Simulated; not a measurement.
# Sn4Pd: single-point calculation

The run: single-point calculation of Sn4Pd (10 atoms in the cell). Method and program: DFT PBEsol, scalar-relativistic, plane waves, PAW, no spin polarisation.

The structure derives from an entry of the Crystallography Open Database. Figures and captions count atoms from 1; the log counts them from 0 in places.

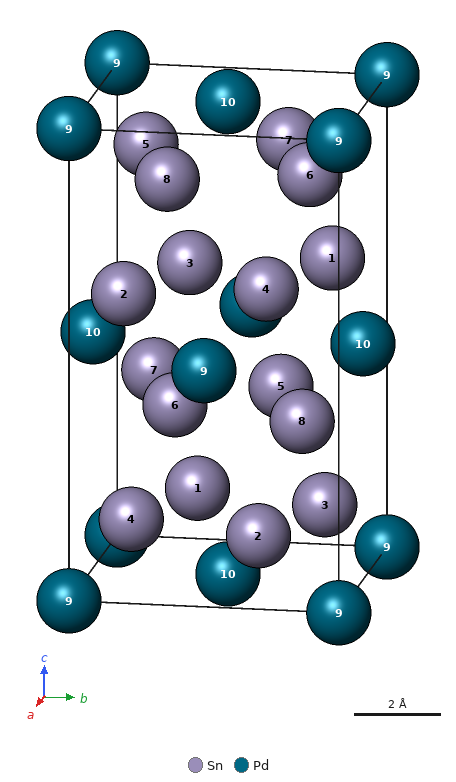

Figure 1. The structure as given in the input (spheres-only view of the cell 2 times as large as that of the calculation, set on its symmetry axes, seen slightly off an axis; atoms are numbered from 1 in the order of the input). An atom can appear more than once, as a periodic image.

**Input**
```yaml
crystal:
  lattice:
    - [-6.3888, 0.0, 0.0]
    - [0.0, -6.4415, 0.0]
    - [0.0, 3.22075, 5.7231]
  atoms:
    - { symbol: Sn, position: [0.8298, 0.803, 0.2622] }
    - { symbol: Sn, position: [0.1702, 0.4592, 0.2622] }
    - { symbol: Sn, position: [0.6702, 0.303, 0.2622] }
    - { symbol: Sn, position: [0.3298, 0.9592, 0.2622] }
    - { symbol: Sn, position: [0.6697, 0.7114, 0.7552] }
    - { symbol: Sn, position: [0.3303, 0.0438, 0.7552] }
    - { symbol: Sn, position: [0.8303, 0.2114, 0.7552] }
    - { symbol: Sn, position: [0.1697, 0.5438, 0.7552] }
    - { symbol: Pd, position: [0.0, 0.0, 0.0] }
    - { symbol: Pd, position: [0.5, 0.5, 0.0] }
basis:
  ecutwfc: 420
  fft_grid_basis: typed
kpoints:
  mp_grid: { grid: [6, 6, 6] }
hamiltonian:
  xc: pbesol
  pseudopotentials: { kind: paw }
scf:
  occupations: { method: gaussian, width: 0.05 }
output:
  forces: true
  stress: true
  eigenvalues: true
  bader: true
  write_density: true
  volumetric_format: npy
```

Launched with:
```bash
dft run input.yaml --threads 2 --pin off --max-ram 4096MiB --backend cpu --events-out ev --progress --plain --runs-dir out
```

**Output**
```
Engine: dft, x86_64-unknown-linux-gnu
Pseudopotentials: kind: paw
Pseudopotential: Sn, paw, valence charge 14, recommended cutoff 420 eV (normal), Sn.paw
Pseudopotential: Pd, paw, valence charge 18, recommended cutoff 420 eV (normal), Pd.paw
Functional definition: PBEsol
  exchange = pbesol_x
  correlation = pbesol_c
Crystal: 10 atoms, lattice volume = 235.525 Å³
Basis set: ecut = 420 eV, 4601 PW (Γ), exchange–correlation on 90×90×90 points (8 copies of the dense FFT grid, shifted against one another)
Bands: 89, of which v1, the nominal top of the filled ones, is band 74 counted from 1 (73 counted from 0)
Symmetry: 4 space group operations
Space group: Aea2 (ITA 41), of the structure as read, at distance tolerance 6.2e-5 Å
k-points: 52 of 216 (time reversal used)
Non-local potential: Sn, projectors of the file, l = 0: 2, l = 1: 2, l = 2: 2, l = 3: 2
Non-local potential: Pd, projectors of the file, l = 0: 2, l = 1: 2, l = 2: 2, l = 3: 1
PAW form: soft (Blöchl's): semilocal exchange-correlation on the pseudo side does not see the compensation charge
PAW frozen core: Sn, regenerated for the run's functional, and the local potential with it (the file was generated under x = pbe(κ = 0.804, μ = 0.2195149727645171), c = pbe(β = 0.06672455060314922))
PAW frozen core: Pd, regenerated for the run's functional, and the local potential with it (the file was generated under x = pbe(κ = 0.804, μ = 0.2195149727645171), c = pbe(β = 0.06672455060314922))
PAW one-centre angular grid: Sn, 590 points (default); XC on 64 Gauss nodes
PAW one-centre angular grid: Pd, 590 points (default); XC on 64 Gauss nodes
Initial density: superposition of atomic densities (neutral atoms: chi_scale 0, normalization atom), corrected by the library's trained network
Initial wavefunctions: pseudopotential atomic-orbital guess
Functional: x = pbesol(κ = 0.804, μ = 0.12345679012345678), c = pbesol(β = 0.046)
SCF iter   1: F=—  HF=-61414.317380 eV  |F-HF|=—  |Δ(HF+E_count)|=         —  Δρ=5.79e-3  dr2=7.93e-2  ethr=1.77e-3  ⟨swp⟩=6.0  Hψ=18161  notcnv=0  defer=89
preconditioner: auto → Kerker (q_TF=auto, 2.525 Å⁻¹)  [metal: Δε(μ)=0.001 eV  Ē_g=17.696 eV  σ=0.050 eV  W_gap=0.02  n_scr=70 (ndim 8)  ℏωp=27.8 eV  f_vac=0.000  D(μ)=4.14/eV (n_scr^D=20)]
SCF iter   2: F=—  HF=-61414.301821 eV  |F-HF|=—  |Δ(HF+E_count)|=   1.56e-2  Δρ=2.28e-3  dr2=1.24e-2  ethr=5.36e-5  ⟨swp⟩=2.5  Hψ=8025  notcnv=0  defer=323
SCF iter   3: F=—  HF=-61414.299431 eV  |F-HF|=—  |Δ(HF+E_count)|=   2.39e-3  Δρ=5.76e-4  dr2=8.01e-4  ethr=8.35e-6  ⟨swp⟩=3.0  Hψ=8353  notcnv=0  defer=323
SCF iter   4: F=—  HF=-61414.299305 eV  |F-HF|=—  |Δ(HF+E_count)|=   1.25e-4  Δρ=9.62e-5  dr2=2.11e-5  ethr=5.41e-7  ⟨swp⟩=2.0  Hψ=5479  notcnv=0  defer=323
SCF iter   5: F=—  HF=-61414.299227 eV  |F-HF|=—  |Δ(HF+E_count)|=   7.89e-5  Δρ=3.48e-5  dr2=2.41e-6  ethr=1.42e-8  ⟨swp⟩=2.0  Hψ=7635  notcnv=0  defer=323
SCF iter   6: F=—  HF=-61414.299226 eV  |F-HF|=—  |Δ(HF+E_count)|=   2.35e-7  Δρ=8.17e-6  dr2=2.17e-7  ethr=1.63e-9  ⟨swp⟩=2.0  Hψ=7618  notcnv=0  defer=323
SCF iter   7: F=-61414.299226 eV  HF=-61414.299226 eV  |F-HF|=1.01e-8  |Δ(HF+E_count)|=   1.82e-8  Δρ=2.10e-6  dr2=2.16e-8  ethr=6.76e-11  ⟨swp⟩=10.1  Hψ=20373  notcnv=0
SCF 1 converged in 7 iterations: F = -61414.299226 eV  dr2 = 2.16e-8
  greatest PAW one-centre occupation: 0.999 electrons in one spin orbital (limit 2), on the Pd atom at site 9 (counted from 0), in its partial waves of l = 0
```

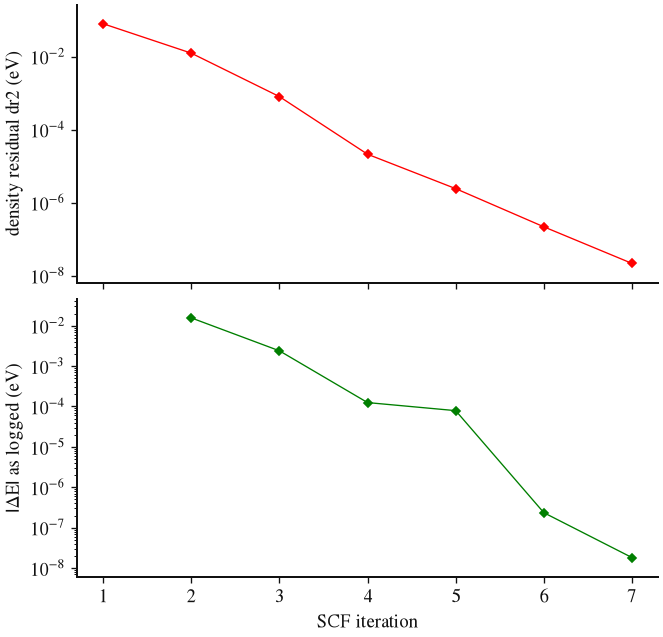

Figure 2. Convergence of the self-consistent field: density residual dr2 and size of the energy change against the SCF iteration. The residual falls at every step.

```
SCF converged after 7 iterations
Free energy (F): -61414.299226 eV
Harris-Foulkes:  -61414.299226 eV  (|F-HF|=1.01e-8)
Internal energy: -61414.293622 eV  (E = F + TS)
E sigma→0 (E₀):  -61414.296424 eV
Entropy (-TS):   -0.005605 eV (-0.560 meV/atom)
Fermi energy:    12.533157 eV
--- Per-component energies (eV) ---
  E_band       = -1029.605602
  E_kinetic    = 2529.592974
  E_local      = -11898.583479  (includes V_loc(G=0)·N_el)
  E_nonlocal   = 193.116001
  E_hartree    = 6423.735141
  E_xc         = -3374.008165
  E_vxc        = -1203.829964  (∫ρ·V_xc dr)
  E_paw        = -39890.794218  (= ΣΔE_a)
  E_vpaw       = -3497.382176  (= ΣTr[D̂ρ^β])
  E_aug_tail   = 0.000393  (compensation charges beyond the density's cutoff)
  E_ewald      = -15400.236035
  E_core_change = 2.883766  (= ΣΔE_core)
  E_smearing   = -0.005605  (= −TS)
  E_closure    = 0.000000  (closes the sum)
  Σ components = -61414.299226   (vs F -61414.299226, Δ=0.00e0)
--- Forces (eV/Å), atoms counted from 1 ---
  atom   1  Sn     0.02573760     0.04122342    -0.13084512
  atom   2  Sn    -0.02573760    -0.04122342    -0.13084512
  atom   3  Sn    -0.02573760     0.04122342    -0.13084512
  atom   4  Sn     0.02573760    -0.04122342    -0.13084512
  atom   5  Sn     0.01545569     0.01999066     0.02820071
  atom   6  Sn    -0.01545569    -0.01999066     0.02820071
  atom   7  Sn    -0.01545569     0.01999066     0.02820071
  atom   8  Sn     0.01545569    -0.01999066     0.02820071
  atom   9  Pd     0.00000000     0.00000000     0.20529169
  atom  10  Pd     0.00000000     0.00000000     0.20529169
  max |Σ_I F_I| component: 5.75e-6 eV/Å
--- Stress (GPa, compression-positive) ---
       -0.090172       0.000000       0.000000
        0.000000      -0.136651       0.000000
        0.000000       0.000000      -0.016794
  P = ⅓ Tr σ = -0.0812 GPa (-0.812 kbar)
--- Band table (eV; the first three rows and the last of 52) ---
  k-point 0: bands = ["-72.4743", "-72.4742", "-38.2730", "-38.2730", "-38.2622", "-38.2622", "-38.1711", "-38.1709", "-8.9881", "-8.9828", "-8.9650", "-8.9334", "-8.9208", "-8.9178", "-8.9168", "-8.9038", "-8.9006", "-8.8906", "-8.8828", "-8.8778", "-8.8604", "-8.8530", "-8.8518", "-8.8422", "-8.8362", "-8.8355", "-8.8271", "-8.8192", "-8.8142", "-8.8114", "-8.7974", "-8.7959", "-8.7813", "-8.7803", "-8.7660", "-8.7570", "-8.7535", "-8.7509", "-8.7476", "-8.7420", "-8.7400", "-8.7400", "-8.7238", "-8.7142", "-8.7086", "-8.6912", "-8.6783", "-8.6637", "1.2883", "4.5257", "5.0728", "5.2531", "5.2834", "5.5615", "6.3014", "6.9550", "7.0961", "7.7156", "7.7282", "8.2995", "8.3055", "8.8744", "8.9849", "9.0535", "9.3119", "9.5881", "9.9502", "9.9620", "10.2351", "10.3223", "10.5328", "10.5436", "11.6898", "12.0770", "12.2824", "12.3028", "12.5863", "12.8419", "13.5201", "15.9128", "16.3508", "17.0928", "17.4924", "17.6454", "17.7665", "18.5177", "18.6063", "18.8134", "19.0292"]
  k-point 1: bands = ["-72.4743", "-72.4742", "-38.2730", "-38.2730", "-38.2622", "-38.2622", "-38.1711", "-38.1709", "-8.9886", "-8.9727", "-8.9579", "-8.9385", "-8.9236", "-8.9202", "-8.9088", "-8.8965", "-8.8932", "-8.8916", "-8.8784", "-8.8711", "-8.8576", "-8.8575", "-8.8575", "-8.8500", "-8.8354", "-8.8350", "-8.8343", "-8.8166", "-8.8106", "-8.8044", "-8.7991", "-8.7949", "-8.7914", "-8.7812", "-8.7692", "-8.7602", "-8.7545", "-8.7501", "-8.7446", "-8.7437", "-8.7385", "-8.7379", "-8.7257", "-8.7183", "-8.7168", "-8.6881", "-8.6819", "-8.6672", "1.4183", "4.5021", "4.6291", "4.8999", "5.1070", "6.0631", "6.1415", "6.6956", "7.3890", "7.9103", "8.3391", "8.3418", "8.3492", "8.8778", "8.9838", "9.0391", "9.3153", "9.6544", "9.6907", "9.9771", "10.0736", "10.2248", "10.4352", "10.5672", "12.0038", "12.0311", "12.2852", "12.6156", "13.2752", "13.3279", "13.9966", "14.2326", "15.9815", "17.4819", "17.5039", "17.7326", "17.7396", "17.7857", "17.9046", "18.3197", "18.6715"]
  k-point 2: bands = ["-72.4743", "-72.4742", "-38.2730", "-38.2730", "-38.2622", "-38.2622", "-38.1711", "-38.1709", "-8.9894", "-8.9500", "-8.9397", "-8.9317", "-8.9306", "-8.9217", "-8.9068", "-8.9004", "-8.8800", "-8.8753", "-8.8737", "-8.8734", "-8.8686", "-8.8569", "-8.8519", "-8.8480", "-8.8363", "-8.8343", "-8.8331", "-8.8266", "-8.8142", "-8.8127", "-8.8044", "-8.7920", "-8.7867", "-8.7834", "-8.7803", "-8.7634", "-8.7564", "-8.7535", "-8.7501", "-8.7464", "-8.7332", "-8.7318", "-8.7285", "-8.7252", "-8.7153", "-8.6951", "-8.6887", "-8.6740", "1.8014", "3.4369", "4.5885", "4.9292", "5.1728", "5.8921", "6.1152", "6.6307", "7.3988", "8.3207", "8.4388", "8.4546", "8.7816", "8.8849", "8.9813", "9.2759", "9.3574", "9.3671", "9.6225", "10.1113", "10.2357", "10.3606", "10.4387", "10.7067", "11.9708", "12.2898", "12.5114", "13.2617", "13.7597", "14.0631", "14.1169", "14.5071", "14.7687", "15.5178", "16.7669", "16.8575", "17.5015", "17.5692", "18.0009", "18.0688", "18.6925"]
  k-point 51: bands = ["-72.4742", "-72.4742", "-38.2730", "-38.2730", "-38.2622", "-38.2622", "-38.1710", "-38.1710", "-8.9700", "-8.9675", "-8.9562", "-8.9523", "-8.9195", "-8.9184", "-8.9009", "-8.8940", "-8.8910", "-8.8908", "-8.8852", "-8.8828", "-8.8729", "-8.8616", "-8.8610", "-8.8515", "-8.8474", "-8.8406", "-8.8324", "-8.8178", "-8.8146", "-8.7935", "-8.7929", "-8.7888", "-8.7860", "-8.7772", "-8.7747", "-8.7684", "-8.7656", "-8.7584", "-8.7364", "-8.7325", "-8.7259", "-8.7241", "-8.7202", "-8.7189", "-8.6984", "-8.6975", "-8.6862", "-8.6849", "3.1488", "3.1535", "3.9418", "3.9765", "4.6024", "4.6562", "6.5551", "6.6086", "8.3679", "8.3699", "8.4578", "8.4583", "8.5509", "8.5546", "9.0744", "9.0761", "9.5390", "9.5947", "10.0810", "10.3241", "11.1244", "11.1896", "11.7096", "11.8385", "12.3279", "12.7938", "12.8774", "12.9466", "13.4091", "13.5692", "14.4373", "14.4946", "15.0834", "15.2106", "15.7116", "15.9905", "16.1233", "16.3045", "16.6177", "16.7122", "17.9580"]
--- Bader charges: 10 sites ---
  site symbol  charge [e]  shift [e]
     0     Sn      0.2007     0.0000
     1     Sn      0.2007     0.0000
     2     Sn      0.2007     0.0000
     3     Sn      0.2007     0.0000
     4     Sn      0.2194     0.0000
     5     Sn      0.2194     0.0000
     6     Sn      0.2194     0.0000
     7     Sn      0.2193     0.0000
     8     Pd     -0.8401     0.0001
     9     Pd     -0.8401     0.0001
  estimated error of the sums over rays = 3.3e-4 e
```

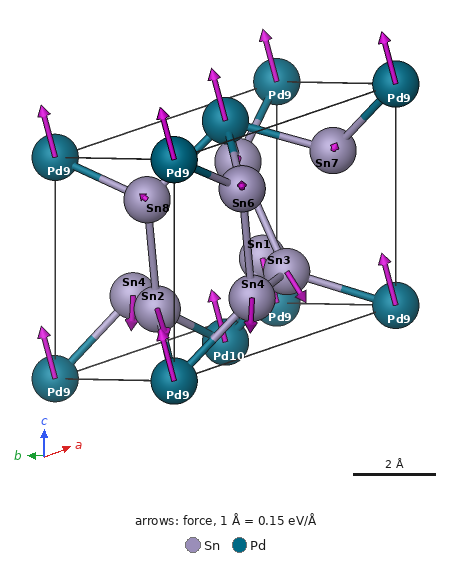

Figure 3. Forces on the atoms as pink arrows (ball-and-stick view of the cell of the calculation, seen at an oblique angle; atoms are numbered from 1 in the order of the input). The largest act on Pd9, Pd10 (0.21 eV/Å); Sn1, Sn2, Sn3, Sn4 (0.14 eV/Å). The geometry is not a stationary point of this energy.

**Summary**

```json
{"quantity": "outcome", "value": "converged"}
{"quantity": "space group (tolerance 0.01 Å)", "value": "Aea2 (41)"}
{"quantity": "electrons treated", "value": "148"}
{"quantity": "free energy", "value": "−61414.2992 eV"}
{"quantity": "Fermi energy", "value": "12.533 eV"}
{"quantity": "gap on the k-point mesh", "value": "none (metallic)"}
{"quantity": "pressure", "value": "−0.08 GPa"}
{"quantity": "largest force (length of the vector)", "value": "0.205 eV/Å"}
{"quantity": "hardware", "value": "2 threads of Intel Xeon @ 2.70GHz, 189 GiB of memory available, shared host"}
{"quantity": "wall time", "value": "83 s (CPU time 2.7 min)"}
{"quantity": "peak memory", "value": "1 GiB"}
```
